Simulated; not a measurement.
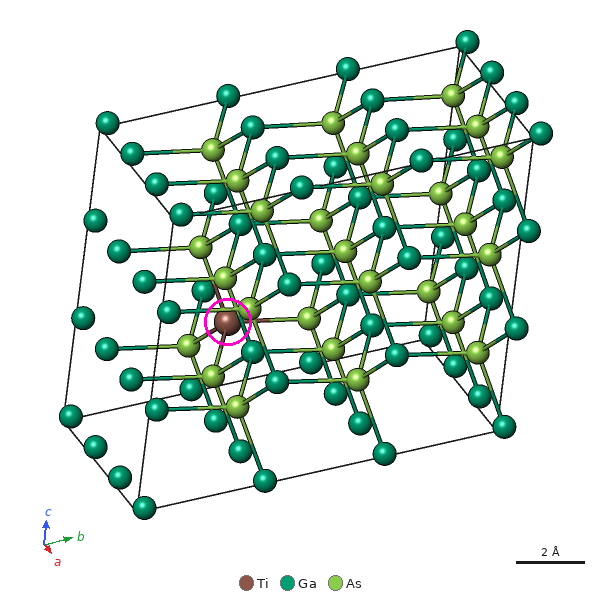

Ball-and-stick drawing of the structure, looking slightly off an axis. The edges of the supercell are marked. The host is GaAs, in a cell of 54 sites, and the cell carries a charge of +1. A ring marks the defect's site.

Q: Identify the point defect.

A: Titanium on a gallium site (a substitutional impurity). It is bonded to four As in a tetrahedral arrangement at about 2.4 Å.

The calculation used DFT LDA, scalar-relativistic, plane waves, PAW, with a basis cut at 420 eV, a 2×2×2 k-point grid, Gaussian smearing of 0.02 eV, collinear spins.

Q: Does the defect carry a magnetic moment?

A: No net moment in this solution.

The atoms were relaxed in the host's cell with DFT LDA, scalar-relativistic, plane waves, PAW.

The LDA relaxation behind this (54 atoms in its input) needed 2.7 min on 8 threads of Intel Xeon 6975P-C (Granite Rapids), with a peak memory of 15 GiB. The machine was shared, so the time is rough. The program was a development build.
